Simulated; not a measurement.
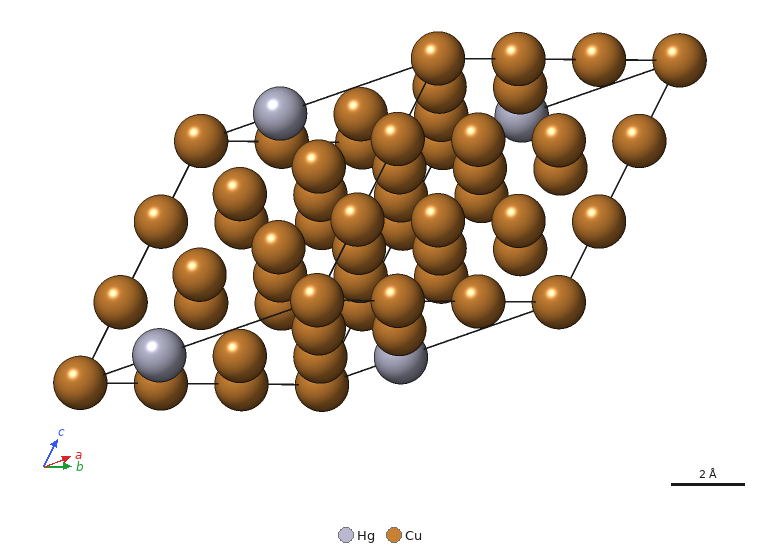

Figure 1. The starting structure (spheres-only view of the cell of the calculation, seen at an oblique angle).

Cu$_{25}$Hg: geometry relaxation (part 1 of 3)

Cu$_{25}$Hg (defect cell, 26 atoms in the cell), computed with DFT PBE, scalar-relativistic, plane waves, PAW, no spin polarisation.

The structure derives from an entry of the Crystallography Open Database.

## The input
```yaml
crystal:
  lattice:
    - [-5.444622383, -5.444622383, 0.0]
    - [0.0, -5.444622383, 5.444622383]
    - [-5.444622383, 0.0, 5.444622383]
  atoms:
    - { symbol: Hg, position: [0.3333333333, 0.0, 0.0] }
    - { symbol: Cu, position: [0.0, 0.0, 0.0] }
    - { symbol: Cu, position: [0.6666666667, 0.3333333333, 0.0] }
    - { symbol: Cu, position: [0.3333333333, 0.3333333333, 0.0] }
    - { symbol: Cu, position: [0.0, 0.3333333333, 0.0] }
    - { symbol: Cu, position: [0.6666666667, 0.6666666667, 0.0] }
    - { symbol: Cu, position: [0.3333333333, 0.6666666667, 0.0] }
    - { symbol: Cu, position: [0.0, 0.6666666667, 0.0] }
    - { symbol: Cu, position: [0.6666666667, 0.0, 0.3333333333] }
    - { symbol: Cu, position: [0.3333333333, 0.0, 0.3333333333] }
    - { symbol: Cu, position: [0.0, 0.0, 0.3333333333] }
    - { symbol: Cu, position: [0.6666666667, 0.3333333333, 0.3333333333] }
    - { symbol: Cu, position: [0.3333333333, 0.3333333333, 0.3333333333] }
    - { symbol: Cu, position: [0.0, 0.3333333333, 0.3333333333] }
    - { symbol: Cu, position: [0.6666666667, 0.6666666667, 0.3333333333] }
    - { symbol: Cu, position: [0.3333333333, 0.6666666667, 0.3333333333] }
    - { symbol: Cu, position: [1.0, 0.6666666667, 0.3333333333] }
    - { symbol: Cu, position: [0.6666666667, 0.0, 0.6666666667] }
    - { symbol: Cu, position: [0.3333333333, 0.0, 0.6666666667] }
    - { symbol: Cu, position: [0.0, 0.0, 0.6666666667] }
    - { symbol: Cu, position: [0.6666666667, 0.3333333333, 0.6666666667] }
    - { symbol: Cu, position: [0.3333333333, 0.3333333333, 0.6666666667] }
    - { symbol: Cu, position: [1.0, 0.3333333333, 0.6666666667] }
    - { symbol: Cu, position: [0.6666666667, 0.6666666667, 0.6666666667] }
    - { symbol: Cu, position: [0.3333333333, 0.6666666667, 0.6666666667] }
    - { symbol: Cu, position: [0.0, 0.6666666667, 0.6666666667] }
basis:
  ecutwfc: 420
  xc_grid: 2
kpoints:
  mp_grid: { grid: [4, 4, 4], shift: [0.0, 0.0, 0.0] }
hamiltonian:
  xc: pbe
scf:
  occupations: { method: gaussian, width: 0.1 }
output:
  forces: true
  stress: false
  eigenvalues: true
  write_density: true
  write_potential: true
  elf: true
  volumetric_format: npy
relax:
  adjacent_minimum: "off"
  f_tol: 0.02
  max_steps: 60
```

Hardware: 4 threads of Intel Xeon (Sapphire Rapids), 64 GiB of memory available, shared host.

Run as:
```bash
dft run input.yaml --threads 4 --pin off --max-ram 10240MiB --backend cpu --events-out ev --progress --plain --runs-dir out
```

## The program's output
```
Engine: dft, x86_64-unknown-linux-gnu
Pseudopotentials: kind: paw
Pseudopotential: Hg, paw, valence charge 20, recommended cutoff 420 eV (normal), Hg.paw
Pseudopotential: Cu, paw, valence charge 19, recommended cutoff 420 eV (normal), Cu.paw
Functional definition: PBE
  parameter kappa = 0.804
  parameter beta = 0.06672455060314922
  exchange = pbe_x(kappa = kappa, mu = beta*pi^2/3)
  correlation = pbe_c(beta = beta)
Crystal: 26 atoms, lattice volume = 322.800 Å³
Basis set: ecut = 420 eV, 6303 PW (Γ), exchange–correlation on 108×108×108 points (8 copies of the dense FFT grid, shifted against one another)
Bands: 297, of which v1, the nominal top of the filled ones, is band 248 counted from 1 (247 counted from 0)
Symmetry: 4 space group operations
Space group: Imm2 (ITA 44), of the structure as read, at distance tolerance 6.9e-5 Å
k-points: 18 of 64 (time reversal used)
Non-local potential: Hg, projectors of the file, l = 0: 3, l = 1: 2, l = 2: 2, l = 3: 1
Non-local potential: Cu, projectors of the file, l = 0: 3, l = 1: 2, l = 2: 3, l = 3: 1
PAW form: soft (Blöchl's): semilocal exchange-correlation on the pseudo side does not see the compensation charge
PAW one-centre angular grid: Hg, 590 points (default); XC on 64 Gauss nodes
PAW one-centre angular grid: Cu, 590 points (default); XC on 64 Gauss nodes
Initial density: superposition of atomic densities (neutral atoms: chi_scale 0, normalization atom), corrected by the library's trained network
Initial wavefunctions: pseudopotential atomic-orbital guess
Functional: x = pbe(κ = 0.804, μ = 0.2195149727645171), c = pbe(β = 0.06672455060314922)
SCF iter   1: F=—  HF=-179440.764841 eV  |F-HF|=—  |Δ(HF+E_count)|=         —  Δρ=1.51e-3  dr2=8.23e-3  ethr=1.77e-3  ⟨swp⟩=4.9  Hψ=16598  notcnv=0  defer=418
preconditioner: auto → LDOS  [metal: Δε(μ)=0.022 eV  Ē_g=10.064 eV  σ=0.100 eV  W_gap=0.12  n_scr=136 (ndim 8)  ℏωp=35.0 eV  f_vac=0.017  D(μ)=9.71/eV (n_scr^D=64)  β→1.0]
SCF iter   2: F=—  HF=-179440.768367 eV  |F-HF|=—  |Δ(HF+E_count)|=   3.53e-3  Δρ=1.57e-3  dr2=6.06e-3  ethr=1.66e-6  ⟨swp⟩=2.3  Hψ=10783  notcnv=0  defer=548
SCF iter   3: F=—  HF=-179440.767377 eV  |F-HF|=—  |Δ(HF+E_count)|=   9.90e-4  Δρ=1.09e-3  dr2=2.37e-3  ethr=1.23e-6  ⟨swp⟩=2.0  Hψ=8732  notcnv=0  defer=548
SCF iter   4: F=—  HF=-179440.766982 eV  |F-HF|=—  |Δ(HF+E_count)|=   3.95e-4  Δρ=2.76e-4  dr2=2.14e-4  ethr=4.79e-7  ⟨swp⟩=2.0  Hψ=6774  notcnv=0  defer=548
SCF iter   5: F=—  HF=-179440.766948 eV  |F-HF|=—  |Δ(HF+E_count)|=   3.48e-5  Δρ=1.06e-4  dr2=2.38e-5  ethr=4.33e-8  ⟨swp⟩=2.1  Hψ=7303  notcnv=0  defer=548
SCF iter   6: F=-179440.766944 eV  HF=-179440.766945 eV  |F-HF|=7.03e-7  |Δ(HF+E_count)|=   2.90e-6  Δρ=2.30e-5  dr2=1.08e-6  ethr=2.02e-9  ⟨swp⟩=15.3  Hψ=55784  notcnv=0
SCF 1 converged in 6 iterations: F = -179440.766944 eV  dr2 = 1.08e-6
  greatest PAW one-centre occupation: 1.000 electrons in one spin orbital (limit 2), on the Hg atom at site 0 (counted from 0), in its partial waves of l = 0
relax step   1: F+E_penalty+E_count = -179440.76694392 eV  Δ(F+E_penalty+E_count) = +0.000e0 eV  max|allowed force component| = 8.091e-1 eV/Å  Δτ_max = 0.0000 Å  (6 SCF iters, dr2 threshold 1.00e-5 eV, accepted)
Initial density: handed on by an earlier stage of this run
Initial wavefunctions: those handed on with the density
iter 1 solved again at ethr=6.94e-6 eV; its pass at ethr=3.10e-3 eV (dr2=3.43e-2 eV) is discarded
SCF iter   1: F=—  HF=-179441.043634 eV  |F-HF|=—  |Δ(HF+E_count)|=         —  Δρ=4.64e-3  dr2=3.38e-2  ethr=6.94e-6  ⟨swp⟩=2.2  Hψ=16835  notcnv=0  defer=733
preconditioner: auto → LDOS  [metal: Δε(μ)=0.028 eV  Ē_g=10.058 eV  σ=0.100 eV  W_gap=0.15  n_scr=136 (ndim 8)  ℏωp=35.0 eV  f_vac=0.016  D(μ)=9.56/eV (n_scr^D=64)  β→1.0]
SCF iter   2: F=—  HF=-179441.034471 eV  |F-HF|=—  |Δ(HF+E_count)|=   9.16e-3  Δρ=2.17e-3  dr2=1.65e-2  ethr=6.84e-6  ⟨swp⟩=2.2  Hψ=9076  notcnv=0  defer=733
SCF iter   3: F=—  HF=-179441.031695 eV  |F-HF|=—  |Δ(HF+E_count)|=   2.78e-3  Δρ=2.08e-3  dr2=8.48e-3  ethr=3.33e-6  ⟨swp⟩=2.3  Hψ=8617  notcnv=0  defer=733
SCF iter   4: F=—  HF=-179441.029644 eV  |F-HF|=—  |Δ(HF+E_count)|=   2.05e-3  Δρ=3.39e-4  dr2=5.81e-4  ethr=1.71e-6  ⟨swp⟩=2.0  Hψ=7143  notcnv=0  defer=733
SCF iter   5: F=—  HF=-179441.029510 eV  |F-HF|=—  |Δ(HF+E_count)|=   1.34e-4  Δρ=9.81e-5  dr2=3.03e-5  ethr=1.17e-7  ⟨swp⟩=2.0  Hψ=7247  notcnv=0  defer=733
SCF iter   6: F=-179441.029499 eV  HF=-179441.029509 eV  |F-HF|=9.53e-6  |Δ(HF+E_count)|=   1.22e-6  Δρ=7.35e-5  dr2=1.01e-5  ethr=6.12e-9  ⟨swp⟩=14.9  Hψ=54628  notcnv=0
SCF 2 converged in 6 iterations: F = -179441.029499 eV  dr2 = 1.01e-5
relax step   2: F+E_penalty+E_count = -179441.02949934 eV  Δ(F+E_penalty+E_count) = -2.626e-1 eV  max|allowed force component| = 3.453e-1 eV/Å  Δτ_max = 0.0647 Å  (6 SCF iters, dr2 threshold 4.09e-5 eV, accepted)
SCF iter   1: F=—  HF=-179441.157086 eV  |F-HF|=—  |Δ(HF+E_count)|=         —  Δρ=5.95e-3  dr2=6.26e-2  ethr=1.00e-4  ⟨swp⟩=4.2  Hψ=10944  notcnv=0  defer=735
preconditioner: auto → LDOS  [metal: Δε(μ)=0.015 eV  Ē_g=10.042 eV  σ=0.100 eV  W_gap=0.09  n_scr=136 (ndim 8)  ℏωp=35.0 eV  f_vac=0.015  D(μ)=9.41/eV (n_scr^D=58)  β→1.0]
SCF iter   2: F=—  HF=-179441.138468 eV  |F-HF|=—  |Δ(HF+E_count)|=   1.86e-2  Δρ=2.48e-3  dr2=2.09e-2  ethr=1.26e-5  ⟨swp⟩=2.0  Hψ=10257  notcnv=0  defer=735
SCF iter   3: F=—  HF=-179441.133650 eV  |F-HF|=—  |Δ(HF+E_count)|=   4.82e-3  Δρ=1.76e-3  dr2=7.21e-3  ethr=4.23e-6  ⟨swp⟩=2.6  Hψ=7678  notcnv=0  defer=735
SCF iter   4: F=—  HF=-179441.131940 eV  |F-HF|=—  |Δ(HF+E_count)|=   1.71e-3  Δρ=5.06e-4  dr2=6.95e-4  ethr=1.46e-6  ⟨swp⟩=2.0  Hψ=7183  notcnv=0  defer=735
SCF iter   5: F=—  HF=-179441.131776 eV  |F-HF|=—  |Δ(HF+E_count)|=   1.64e-4  Δρ=1.14e-4  dr2=2.84e-5  ethr=1.40e-7  ⟨swp⟩=2.0  Hψ=7246  notcnv=0  defer=735
SCF iter   6: F=—  HF=-179441.131780 eV  |F-HF|=—  |Δ(HF+E_count)|=   3.94e-6  Δρ=9.01e-5  dr2=1.45e-5  ethr=1.51e-9  ⟨swp⟩=15.2  Hψ=53434  notcnv=0
SCF iter   7: F=-179441.131779 eV  HF=-179441.131779 eV  |F-HF|=2.16e-7  |Δ(HF+E_count)|=   1.15e-6  Δρ=1.77e-5  dr2=6.10e-7  ethr=1.51e-9  ⟨swp⟩=9.8  Hψ=46598  notcnv=0
SCF 3 converged in 7 iterations: F = -179441.131779 eV  dr2 = 6.10e-7
relax step   3: F+E_penalty+E_count = -179441.13177921 eV  Δ(F+E_penalty+E_count) = -1.023e-1 eV  max|allowed force component| = 9.843e-2 eV/Å  Δτ_max = 0.0711 Å  (7 SCF iters, dr2 threshold 7.45e-6 eV, accepted)
SCF iter   1: F=—  HF=-179441.177253 eV  |F-HF|=—  |Δ(HF+E_count)|=         —  Δρ=6.10e-3  dr2=8.63e-2  ethr=1.42e-4  ⟨swp⟩=4.4  Hψ=11109  notcnv=0  defer=725
preconditioner: auto → LDOS  [metal: Δε(μ)=0.038 eV  Ē_g=10.037 eV  σ=0.100 eV  W_gap=0.21  n_scr=136 (ndim 8)  ℏωp=35.0 eV  f_vac=0.014  D(μ)=9.40/eV (n_scr^D=58)  β→1.0]
SCF iter   2: F=—  HF=-179441.153945 eV  |F-HF|=—  |Δ(HF+E_count)|=   2.33e-2  Δρ=3.05e-3  dr2=3.70e-2  ethr=1.74e-5  ⟨swp⟩=2.9  Hψ=10324  notcnv=0  defer=733
SCF iter   3: F=—  HF=-179441.143075 eV  |F-HF|=—  |Δ(HF+E_count)|=   1.09e-2  Δρ=1.63e-3  dr2=7.02e-3  ethr=7.48e-6  ⟨swp⟩=3.0  Hψ=7305  notcnv=0  defer=733
SCF iter   4: F=—  HF=-179441.141405 eV  |F-HF|=—  |Δ(HF+E_count)|=   1.67e-3  Δρ=4.82e-4  dr2=5.69e-4  ethr=1.42e-6  ⟨swp⟩=2.0  Hψ=7215  notcnv=0  defer=733
SCF iter   5: F=—  HF=-179441.141216 eV  |F-HF|=—  |Δ(HF+E_count)|=   1.89e-4  Δρ=1.22e-4  dr2=3.02e-5  ethr=1.15e-7  ⟨swp⟩=2.0  Hψ=7246  notcnv=0  defer=733
SCF iter   6: F=—  HF=-179441.141228 eV  |F-HF|=—  |Δ(HF+E_count)|=   1.19e-5  Δρ=1.37e-4  dr2=3.29e-5  ethr=6.09e-9  ⟨swp⟩=2.0  Hψ=8789  notcnv=0  defer=733
SCF iter   7: F=-179441.141220 eV  HF=-179441.141221 eV  |F-HF|=5.91e-7  |Δ(HF+E_count)|=   6.78e-6  Δρ=2.01e-5  dr2=7.83e-7  ethr=1.59e-10  ⟨swp⟩=12.9  Hψ=44615  notcnv=0
SCF 4 converged in 7 iterations: F = -179441.141220 eV  dr2 = 7.83e-7
relax step   4: F+E_penalty+E_count = -179441.14122040 eV  Δ(F+E_penalty+E_count) = -9.441e-3 eV  max|allowed force component| = 2.711e-2 eV/Å  Δτ_max = 0.1036 Å  (7 SCF iters, dr2 threshold 7.87e-7 eV, accepted)
SCF iter   1: F=—  HF=-179441.142940 eV  |F-HF|=—  |Δ(HF+E_count)|=         —  Δρ=9.94e-4  dr2=2.15e-3  ethr=4.59e-6  ⟨swp⟩=2.6  Hψ=9071  notcnv=0  defer=731
preconditioner: auto → LDOS  [metal: Δε(μ)=0.038 eV  Ē_g=10.039 eV  σ=0.100 eV  W_gap=0.21  n_scr=136 (ndim 8)  ℏωp=35.0 eV  f_vac=0.014  D(μ)=9.36/eV (n_scr^D=58)  β→1.0]
SCF iter   2: F=—  HF=-179441.142332 eV  |F-HF|=—  |Δ(HF+E_count)|=   6.07e-4  Δρ=4.75e-4  dr2=8.94e-4  ethr=4.35e-7  ⟨swp⟩=2.9  Hψ=10151  notcnv=0  defer=731
SCF iter   3: F=—  HF=-179441.142057 eV  |F-HF|=—  |Δ(HF+E_count)|=   2.75e-4  Δρ=2.89e-4  dr2=2.09e-4  ethr=1.81e-7  ⟨swp⟩=3.0  Hψ=7914  notcnv=0  defer=731
SCF iter   4: F=—  HF=-179441.142049 eV  |F-HF|=—  |Δ(HF+E_count)|=   7.68e-6  Δρ=8.26e-5  dr2=1.67e-5  ethr=4.22e-8  ⟨swp⟩=2.0  Hψ=7348  notcnv=0  defer=731
SCF iter   5: F=—  HF=-179441.141896 eV  |F-HF|=—  |Δ(HF+E_count)|=   1.54e-4  Δρ=2.31e-5  dr2=1.04e-6  ethr=3.37e-9  ⟨swp⟩=2.0  Hψ=7217  notcnv=0  defer=731
SCF iter   6: F=—  HF=-179441.141896 eV  |F-HF|=—  |Δ(HF+E_count)|=   2.68e-7  Δρ=2.31e-5  dr2=9.26e-7  ethr=2.10e-10  ⟨swp⟩=2.0  Hψ=9027  notcnv=0  defer=731
SCF iter   7: F=-179441.141896 eV  HF=-179441.141896 eV  |F-HF|=5.73e-9  |Δ(HF+E_count)|=   1.99e-7  Δρ=2.79e-6  dr2=1.18e-8  ethr=2.02e-11  ⟨swp⟩=11.8  Hψ=39507  notcnv=0
SCF 5 converged in 7 iterations: F = -179441.141896 eV  dr2 = 1.18e-8
relax step   5: F+E_penalty+E_count = -179441.14189558 eV  Δ(F+E_penalty+E_count) = -6.752e-4 eV  max|allowed force component| = 1.589e-3 eV/Å  Δτ_max = 0.0160 Å  (7 SCF iters, accepted)
```

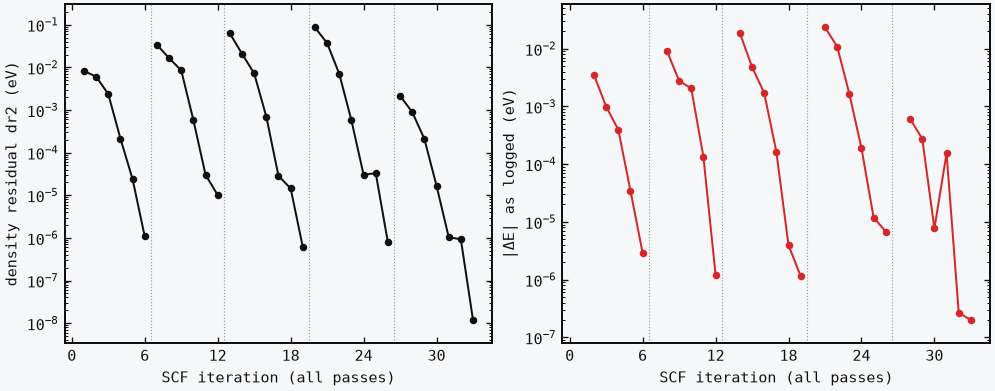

Figure 2. Convergence of the self-consistent field: density residual dr2 and size of the energy change against the SCF iteration. The dotted lines part the SCF passes of the relaxation: geometry steps, rejected trials and re-solves on a re-selected basis. The 5 passes take 6 to 7 iterations each, 33 in all.

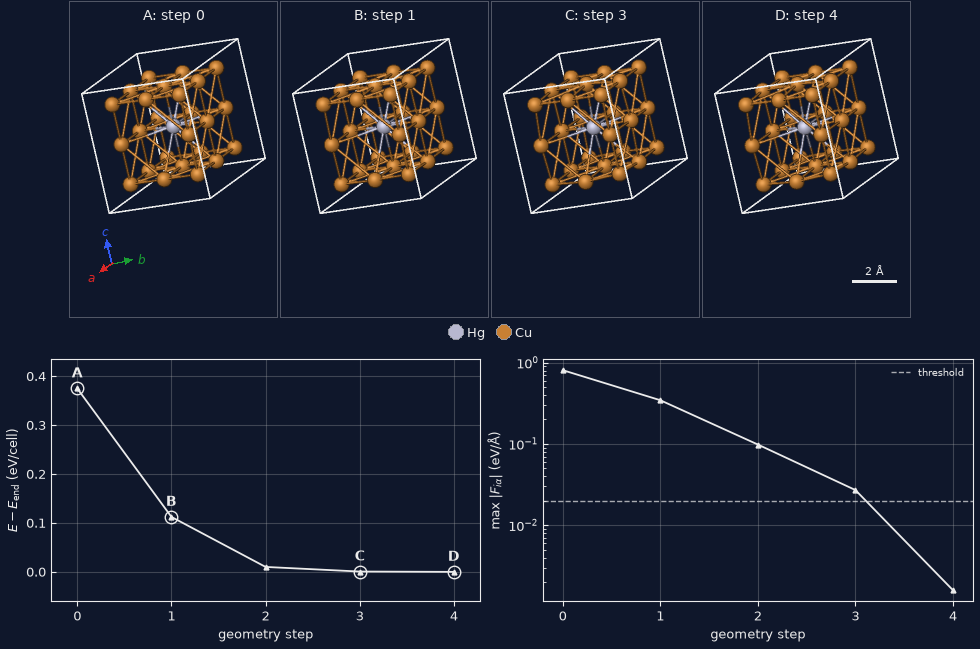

Figure 3. Frames of the relaxation (ball-and-stick view of the cell of the calculation (origin shifted), seen slightly off an axis) above the curves, on which the letters mark them (the first geometry is step 0 here and step 1 in the log).

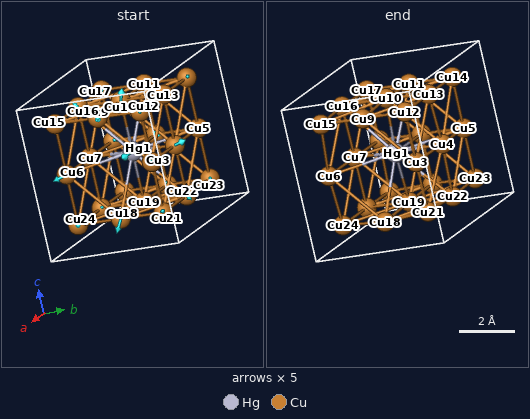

Figure 4. Before (left) and after (right) the relaxation, at one scale (ball-and-stick view of the cell of the calculation (origin shifted), seen slightly off an axis). The teal arrows give the displacements, magnified 5 times. After 4 geometry steps the energy has fallen by 0.375 eV per cell of the calculation. The largest force component goes from 0.81 to 0.0016 eV/Å. Hg1 moves most: 0.22 Å. Largest moves by element: Hg 0.22 Å, Cu 0.12 Å. The cell stays as it was. Among the contacts that change: Hg1–Cu2 2.567 → 2.865 Å, Hg1–Cu11 2.567 → 2.695 Å, Cu10–Cu19 2.567 → 2.446 Å, Cu16–Cu22 2.567 → 2.459 Å. (Atoms are counted from 1 in the order of the input.)

Cost: the PBE relaxation behind this (26 atoms in its input) needed 4.2 min of wall time on 4 threads of Intel Xeon Platinum 8488C (Sapphire Rapids). The machine was shared, and the program was a development build.
